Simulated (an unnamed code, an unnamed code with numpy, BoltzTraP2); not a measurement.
# Carriers in BeTe

Wanted: the gap, valleys, effective masses and constant-relaxation-time transport of BeTe.

Program: the unnamed code. Level of theory: DFT PBE, scalar-relativistic, plane waves, PAW. Results are calculated unless marked as measured.

**Measured values to reproduce.**

For BeTe, zincblende (quoted from earlier experiment), “The band structure of BeTe - a combined experimental and theoretical study” (1997, arxiv:cond-mat/9712266) quotes earlier work: lattice constant a (cubic lattice constant) 5.627 Å [literature experimental value used as input to the calculation; temperature not stated]; band gap (absolute (indirect, Gamma to X) gap) 2.7 eV [literature value quoted in the theory comparison; sample and temperature not stated].

Most raw output is cut from this account.

The database entry behind the starting cell differs from later determinations by our own check (an axis about 1.5 % short against later determinations), so it need not match the best structure at ambient conditions.

### Step 1. Set-up

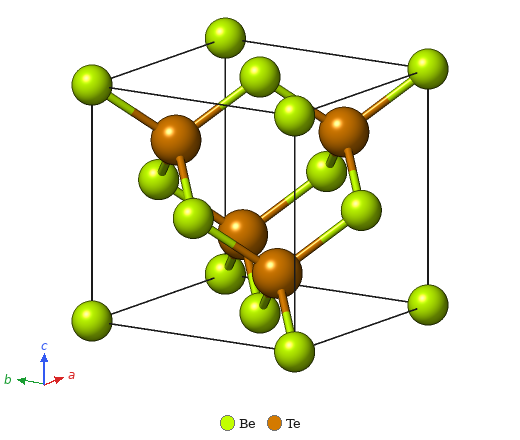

Start, viewed from a free direction; beryllium green, tellurium orange. This picture shows the conventional cell, with its axes. Bonds to atoms that aren't drawn are left out. Some periodic images of atoms are drawn too.

### Step 2. A first look on a coarse mesh

A coarse mesh with broad smearing shows cheaply whether there is a gap and how far the cell is from rest. The later settings follow from it.

File input.yaml:

```yaml
crystal:
  lattice:
    - [0.0, 2.77, 2.77]
    - [2.77, 0.0, 2.77]
    - [2.77, 2.77, 0.0]
  atoms:
    - { symbol: Be, position: [0.0, 0.0, 0.0] }
    - { symbol: Te, position: [0.75, 0.75, 0.75] }
kpoints:
  mp_grid: { grid: [6, 6, 6] }
hamiltonian:
  xc: pbe
scf:
  occupations: { method: gaussian, width: 0.1 }
output:
  forces: true
  stress: true
  eigenvalues: true
```

Started as:

```sh
$ dft run input.yaml --threads 2 --pin off --max-ram 5120MiB --backend cpu --events-out ev --progress --plain --runs-dir out
```

It took 1.2 s on 2 threads of Arm Neoverse V2, shared host; peak memory 0.27 GiB.

Numbers from this step:

```yaml
free_energy: -7073.4016 eV
pressure: 4.323 GPa
energy_per_atom: -3536.7008 eV
volume_per_atom: 21.25 Å³
vbm_k: 0, 0, 0
cbm_k: 0, -0.5, -0.5
gap_on_the_ground_state_mesh: 1.863 eV
direct_gap_on_the_ground_state_mesh: 3.585 eV
```

The cell starts compressed (4.3 GPa), and the mesh shows a gap of 1.86 eV.

### Step 3. Relaxing the structure

Gaps and masses hang on the geometry, which is therefore relaxed at this level first.

input.yaml, the sections that differ from step 2:

```yaml
kpoints:
  mp_grid: { grid: [8, 8, 8] }
scf:
  occupations: { method: gaussian, width: 0.02 }
output:
  forces: true
  stress: true
  eigenvalues: true
  write_density: true
  write_potential: true
  elf: true
  volumetric_format: npy
relax:
  adjacent_minimum: "off"
  f_tol: 0.005
  max_steps: 80
  cell: { stress_tol: 0.05 }
# crystal, hamiltonian: as in step 2
```

Run time: 5.3 s. Hardware: 2 threads; peak memory 0.32 GiB; 10 s of CPU time.

Step by step:

```csv
step,energy less that of the first step (eV),largest force component (eV/Å),pressure (GPa),volume (Å³)
1,0.0000,0.0000,4.28,42.51
2,-0.0333,0.0000,-1.05,46.31
3,-0.0363,0.0000,-0.10,45.51
4,-0.0364,0.0000,0.00,45.42
5*,-0.0368,0.0000,0.00,45.42
```

Relaxation steps marked * repeat the geometry before them on a plane-wave basis chosen anew for their cell, so energy and pressure can jump there.

The run keeps the 24 symmetry operations that it works with, so distortions that break them were not tested.

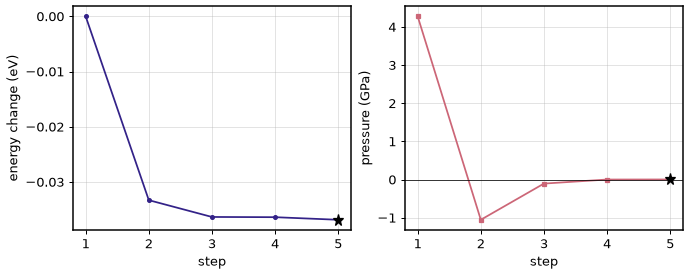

Energy and pressure along the relaxation. Stars mark steps on a basis chosen anew.

```csv
"conventional cell, symmetrised",before,after,change
a (Å),5.540,5.664,+2.2 %
b (Å),5.540,5.664,+2.2 %
c (Å),5.540,5.664,+2.2 %
volume (Å³/atom),21.25,22.71,+6.9 %
```

The relaxed structure:

```xyz
2
Lattice="0.0000 2.8319 2.8319 2.8319 0.0000 2.8319 2.8319 2.8319 0.0000" Properties=species:S:1:pos:R:3 pbc="T T T"
Be    0.0000    0.0000    0.0000
Te    4.2478    4.2478    4.2478
```

This step gave:

* free energy: -7073.4448 eV
* pressure: 0.004909 GPa
* energy per atom: -3536.7224 eV
* volume per atom: 22.71 Å³
* gap on the ground-state mesh: 2.028 eV
* direct gap on the ground-state mesh: 3.642 eV

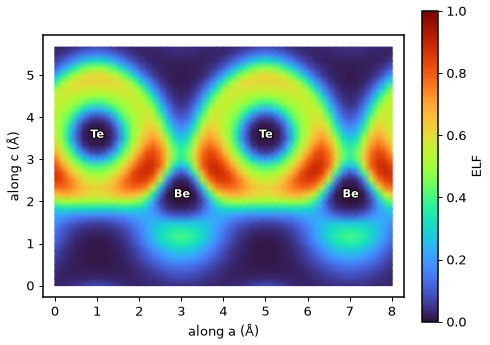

ELF in the ac plane of a cell with a along [110], b along [-110] and c along [001] of the cube at fractional y = 0.000, with atoms of Be and Te within 0.2 Å of it. It is the smooth field of the valence electrons, not physical close to the nuclei. The map starts off the cell's origin, so that atoms lie inside it.

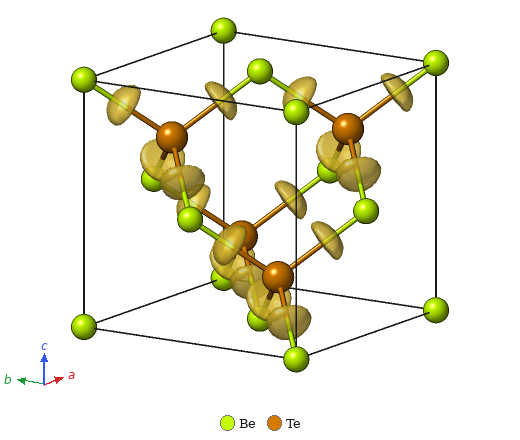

Surface of ELF = 0.8. Bonds to atoms that aren't drawn are left out.

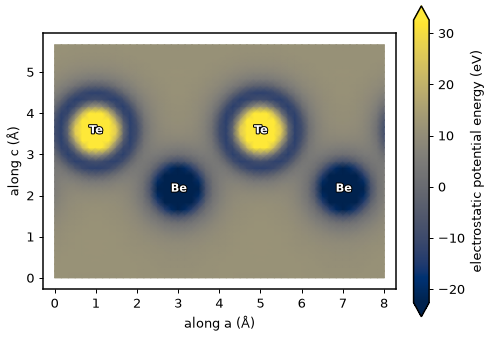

Electrostatic potential energy in the ac plane of a cell with a along [110], b along [-110] and c along [001] of the cube at fractional y = 0.000, with atoms of Be and Te within 0.2 Å of it. With pseudopotentials it is smooth inside the atoms' cores, unlike the true potential. The map starts off the cell's origin, so that atoms lie inside it.

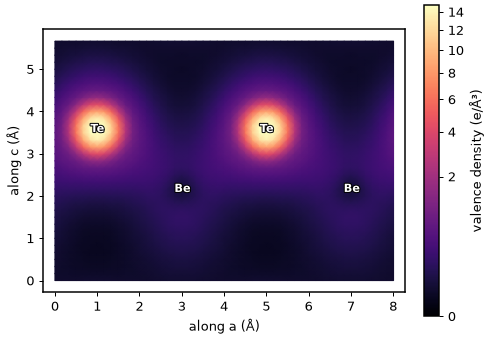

Valence density in the ac plane of a cell with a along [110], b along [-110] and c along [001] of the cube at fractional y = 0.000, with atoms of Be and Te within 0.2 Å of it. It is the smooth field of the valence electrons, not physical close to the nuclei. The map starts off the cell's origin, so that atoms lie inside it. The colour scale is stretched toward low values.

### Step 4. Tighter thresholds

The runs that follow take small differences, which need a base closer to rest than an ordinary relaxation gives.

File input.yaml:

```yaml
crystal:
  lattice:
    - [0.0, 2.8318744347, 2.8318744347]
    - [2.8318744347, 0.0, 2.8318744347]
    - [2.8318744347, 2.8318744347, 0.0]
  atoms:
    - { symbol: Be, position: [0.0, 0.0, 0.0] }
    - { symbol: Te, position: [0.75, 0.75, 0.75] }
kpoints:
  mp_grid: { grid: [8, 8, 8] }
hamiltonian:
  xc: pbe
scf:
  occupations: { method: fixed }
output:
  forces: true
  stress: true
  eigenvalues: true
relax:
  adjacent_minimum: "off"
  f_tol: 0.001
  max_steps: 60
  cell: { stress_tol: 0.01 }
```

Run time: 2.2 s. Hardware: 2 threads; peak memory 0.3 GiB.

Little changed from the start: no atom moved by 0.005 Å and no cell edge by 0.1 %.

Numbers from this step:

```yaml
pressure: 0.004910 GPa
```

### Step 5. Band mesh and path

A mesh of 20×20×20 points at fixed density shows where the extrema lie and feeds the interpolation.

input.yaml, the sections that differ from step 4:

```yaml
kpoints:
  mp_grid: { grid: [8, 8, 8] }
  band_path:
    path:
      - [[0.0, 0.0, 0.0], [-0.5, -0.5, 0.0], [-0.375, -0.375, 0.25]]
      - [[-0.375, 0.0, 0.375], [0.0, 0.0, 0.0], [0.0, 0.0, 0.5], [-0.5, -0.25, 0.25], [-0.5, -0.5, 0.0]]
    npoints: 8
scf:
  occupations: { method: gaussian, width: 0.01 }
  n_extra_bands: 8
output:
  eigenvalues: true
  boltztrap: { nscf_kmesh: [20, 20, 20] }
checkpoint:
  read: start.run
  write: ck
  compress: false
  write_wavefunctions: false
  write_every: 100000
# crystal, hamiltonian: as in step 4
# relax: removed
```

It took 7.6 s on 2 threads; peak memory 0.34 GiB; 15 s of CPU time.

The electronic bands at the labelled points (eV, zero at the Fermi level of the run; v1 is the highest filled band, c1 the lowest empty one):

```csv
point,v3,v2,v1,c1,c2,c3,c4
Γ,-1.01,-1.01,-1.01,2.63,2.63,2.63,2.69
X,-6.03,-3.59,-3.59,1.01,1.69,8.62,8.62
U,-5.69,-4.79,-3.19,1.73,4.26,6.84,7.10
jump to K,-5.69,-4.79,-3.19,1.73,4.26,6.84,7.10
Γ,-1.01,-1.01,-1.01,2.63,2.63,2.63,2.69
L,-6.44,-2.12,-2.12,2.03,3.61,3.61,6.82
W,-5.52,-4.61,-4.13,4.28,4.52,4.58,5.12
X,-6.03,-3.59,-3.59,1.01,1.69,8.62,8.62
```

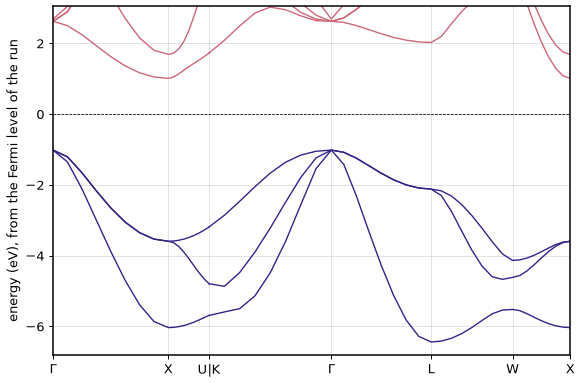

Electronic bands along the path; lines of filled and empty bands in two colours.

On this path the gap is indirect, 2.03 eV, with the valence top at Γ and the conduction bottom at X. The least direct gap is 3.64 eV.

### Step 6. Curvature at the band edges

The curvature is taken from levels at small steps around each extremum, in 13 directions and at two step lengths.

input.yaml, the sections that differ from step 5:

```yaml
kpoints:
  mp_grid: { grid: [8, 8, 8] }
output:
  eigenvalues: true
  eigenstates:
    kpoints:
      - [0.0, -0.5, -0.5]
      - [0.0, -0.496394345, -0.496394345]
      - [0.003605655, -0.5, -0.496394345]
      - [0.003605655, -0.496394345, -0.5]
      - [0.002549583, -0.497450417, -0.494900834]
      - [-0.002549583, -0.497450417, -0.5]
      - [0.002549583, -0.494900834, -0.497450417]
      - [-0.002549583, -0.5, -0.497450417]
      [... 98 more points cut here ...]
# crystal, hamiltonian, scf, checkpoint: as in step 5
```

It took 3.6 s on 2 threads; peak memory 0.29 GiB; 7 s of CPU time.

This step gave:

```
gap                             : 2.028 eV
least direct gap at the extrema : 3.642 eV
```

Principal masses from central differences at 0.008 and 0.03 1/Å; none where several bands meet, where no mass tensor could be fitted or where the gap at the point is too small for a parabola. Band extrema:

```csv
band,point,k1,k2,k3,valleys in the zone,degeneracy,E - E_VBM (eV),direct gap there (eV),m1 (m_e),m2 (m_e),m3 (m_e),DOS mass of one valley (m_e),conductivity mass (m_e),non-parabolicity (1/eV)
conduction,X,0,-0.5,-0.5,3,1,2.028,4.605,0.258,0.258,1.88,0.5,0.362,-
valence,Γ,0,0,0,1,3,0,3.642,-,-,-,-,-,-
```

Cartesian directions of the cell. Directional masses, by row:

```csv
band,point,branch from the edge,offset from the edge (eV),m along 100 (m_e),m along 010 (m_e),m along 001 (m_e),m along 110 (m_e),m along 101 (m_e),m along 011 (m_e),m along 111 (m_e)
conduction,X,1,0,1.89,0.258,0.258,0.453,0.453,0.258,0.362
valence,Γ,1,0,0.354,0.354,0.354,2.62,2.62,2.62,0.838
valence,Γ,2,0,0.354,0.354,0.354,0.354,0.354,0.354,0.838
valence,Γ,3,0,0.198,0.198,0.198,0.134,0.134,0.134,0.12
```

Band alignment, in eV, zero at the valence-band maximum:

```csv
,energy (eV)
conduction X,2.03
valence Γ,0.00
valence Γ,0.00
valence Γ,0.00
```

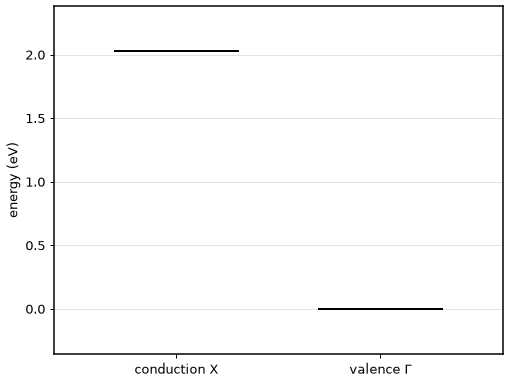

Band alignment.

The refined gap is 2.028 eV, within a few meV of the value on the ground-state mesh. The valence top is threefold here, which spin–orbit coupling would split.

### Step 7. Transport from the interpolated bands

The bands are interpolated by star functions and summed on a fine mesh. With rigid bands and one relaxation time τ, the Seebeck coefficient is free of τ and the conductivities scale with it.

This step: DFT PBE, scalar-relativistic, plane waves, PAW (unnamed code with numpy post-processing).

This step gave:

| Item | Value |
| --- | --- |
| hole density-of-states mass at 300 K | 1.24 m_e, all valleys |
| electron density-of-states mass at 300 K | 1.05 m_e, all valleys; rough where light |
| gap used | 2.028 eV |

Rigid bands, constant relaxation time; rows that the mesh does not resolve are left out; x, y and z agree. Transport, by row, the first 40 of 48 rows:

```csv
T (K),"doping (cm^-3, + holes)",mu - E_VBM (eV),S x (uV/K),sigma/tau x (1/(Ω m s)),kappa_e/tau x (W/(m K s)),S² sigma/tau x (W/(m K² s)),"R_H, B along z (cm³/C)",Lorenz number (1e-8 V²/K²),conductivity mass (m_e),minority/majority carriers,mean S with tau ~ 1/DOS (uV/K)
300,-1.00e21,2.336,-35.7,5.99e19,4.31e14,7.64e10,-0.0042,2.4,0.47,2.00e-41,-16.4
300,-3.00e20,2.172,-70.5,1.99e19,1.35e14,9.92e10,-0.0166,2.26,0.424,3.70e-38,-41.9
300,-1.00e20,2.092,-128,7.02e18,4.34e13,1.15e11,-0.0516,2.06,0.401,2.40e-36,-90.5
300,-3.00e19,2.04,-214.2,2.16e18,1.24e13,9.92e10,-0.173,1.91,0.391,6.10e-35,-169.8
300,-1.00e19,2.006,-303.2,7.27e17,4.06e12,6.68e10,-0.521,1.86,0.388,7.00e-34,-255.5
300,-3.00e18,1.972,-404.8,2.19e17,1.21e12,3.59e10,-1.74,1.84,0.386,8.50e-33,-355.8
300,-1.00e18,1.943,-498.9,7.30e16,4.02e11,1.82e10,-5.21,1.83,0.386,7.80e-32,-449.5
300,-1.00e17,1.883,-697,7.30e15,4.01e10,3.55e9,-52.1,1.83,0.386,7.90e-30,-647.4
300,1.00e17,0.1512,743.8,6.95e15,3.83e10,3.84e9,57.4,1.84,0.406,7.90e-30,671.9
300,1.00e18,0.0914,545.6,6.95e16,3.83e11,2.07e10,5.73,1.84,0.405,7.90e-32,474.1
300,3.00e18,0.0626,451.4,2.09e17,1.15e12,4.25e10,1.91,1.83,0.405,8.60e-33,380.8
300,1.00e19,0.03,349.2,6.97e17,3.82e12,8.50e10,0.567,1.83,0.404,7.30e-34,281.7
300,3.00e19,-0.0025,258.3,2.10e18,1.14e13,1.40e11,0.185,1.81,0.402,6.90e-35,199.7
300,1.00e20,-0.0464,162.9,7.02e18,3.86e13,1.86e11,0.0534,1.84,0.402,3.80e-36,126.7
300,3.00e20,-0.11,86.4,2.04e19,1.28e14,1.52e11,0.0169,2.09,0.415,1.10e-37,62.7
300,1.00e21,-0.2479,41.4,6.06e19,4.30e14,1.04e11,0.00489,2.37,0.465,1.60e-40,23.7
600,-1.00e21,2.327,-71.4,5.93e19,8.25e14,3.02e11,-0.0041,2.32,0.475,3.20e-21,-35.9
600,-3.00e20,2.156,-129.7,1.94e19,2.44e14,3.26e11,-0.016,2.1,0.436,3.00e-19,-85.7
600,-1.00e20,2.061,-205.8,6.72e18,7.89e13,2.85e11,-0.0499,1.96,0.419,5.60e-18,-156.9
600,-3.00e19,1.984,-302.2,2.05e18,2.32e13,1.87e11,-0.168,1.89,0.413,8.20e-17,-250.6
600,-1.00e19,1.923,-394.6,6.86e17,7.69e12,1.07e11,-0.506,1.87,0.411,8.00e-16,-342.1
600,-3.00e18,1.859,-497.6,2.06e17,2.30e12,5.11e10,-1.69,1.86,0.41,9.20e-15,-444.7
600,-1.00e18,1.802,-592,6.88e16,7.66e11,2.41e10,-5.07,1.86,0.41,8.30e-14,-539.1
600,-1.00e17,1.682,-790.3,6.88e15,7.66e10,4.30e9,-50.7,1.86,0.41,8.40e-12,-737.4
600,1.00e17,0.3636,826.6,6.74e15,6.92e10,4.61e9,52.8,1.71,0.418,8.40e-12,777.1
600,1.00e18,0.2445,628.3,6.74e16,6.92e11,2.66e10,5.27,1.71,0.418,8.40e-14,578.9
600,3.00e18,0.1874,533.7,2.02e17,2.08e12,5.76e10,1.76,1.71,0.418,9.20e-15,484.5
600,1.00e19,0.1242,430.3,6.74e17,6.94e12,1.25e11,0.526,1.72,0.418,8.20e-16,381.8
600,3.00e19,0.0646,336.5,2.02e18,2.09e13,2.29e11,0.175,1.73,0.419,8.60e-17,289.9
600,1.00e20,-0.0072,235.9,6.68e18,7.14e13,3.71e11,0.0517,1.78,0.422,6.40e-18,194.1
600,3.00e20,-0.0908,150.6,1.95e19,2.26e14,4.42e11,0.0168,1.93,0.434,4.30e-19,114.1
600,1.00e21,-0.2389,79.7,5.97e19,7.85e14,3.80e11,0.00491,2.19,0.472,7.30e-21,49.5
900,-1.00e21,2.311,-105.2,5.85e19,1.20e15,6.48e11,-0.00397,2.28,0.481,2.50e-14,-57.7
900,-3.00e20,2.127,-176.4,1.88e19,3.51e14,5.85e11,-0.0152,2.07,0.45,9.00e-13,-123
900,-1.00e20,2.011,-259.3,6.44e18,1.15e14,4.33e11,-0.0475,1.98,0.437,1.20e-11,-203.2
900,-3.00e19,1.906,-358.6,1.96e18,3.40e13,2.51e11,-0.161,1.94,0.432,1.60e-10,-301.3
900,-1.00e19,1.818,-451.9,6.54e17,1.13e13,1.34e11,-0.483,1.92,0.431,1.50e-9,-394.3
900,-3.00e18,1.723,-555.2,1.96e17,3.39e12,6.05e10,-1.61,1.92,0.43,1.60e-8,-497.4
900,-1.00e18,1.638,-649.8,6.55e16,1.13e12,2.77e10,-4.84,1.92,0.43,1.50e-7,-591.9
900,-1.00e17,1.459,-848.1,6.55e15,1.14e11,4.71e9,-48.4,1.93,0.43,1.50e-5,-790.3
```

Mean of the diagonal. The Seebeck coefficient by p-type doping:

```csv
p-type doping (cm^-3),300 K (μV/K),600 K (μV/K),900 K (μV/K)
1.0e17,744,827,877
1.0e18,546,628,678
3.0e18,451,534,584
1.0e19,349,430,480
3.0e19,258,336,386
1.0e20,163,236,284
3.0e20,86.4,151,196
1.0e21,41.4,79.7,113
```

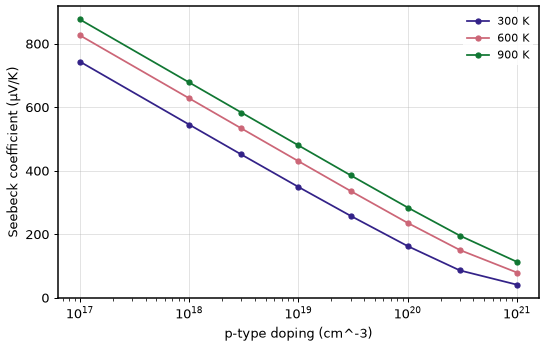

Seebeck coefficient, plotted against p-type doping.

(Continued in part 2 of 2.)

[Launcher and loader lines and one remark on files are left out of these logs.]

[Logs are printed without paths, hosts, clocks, repeated set-up lines and the standing remarks that a program may print on its own settings, such as how far it seeks lower states.]

[Hosts, paths, dates, database ids (printed as entryN), source tags and the programs' standing remarks are cut or masked in the printed files.]
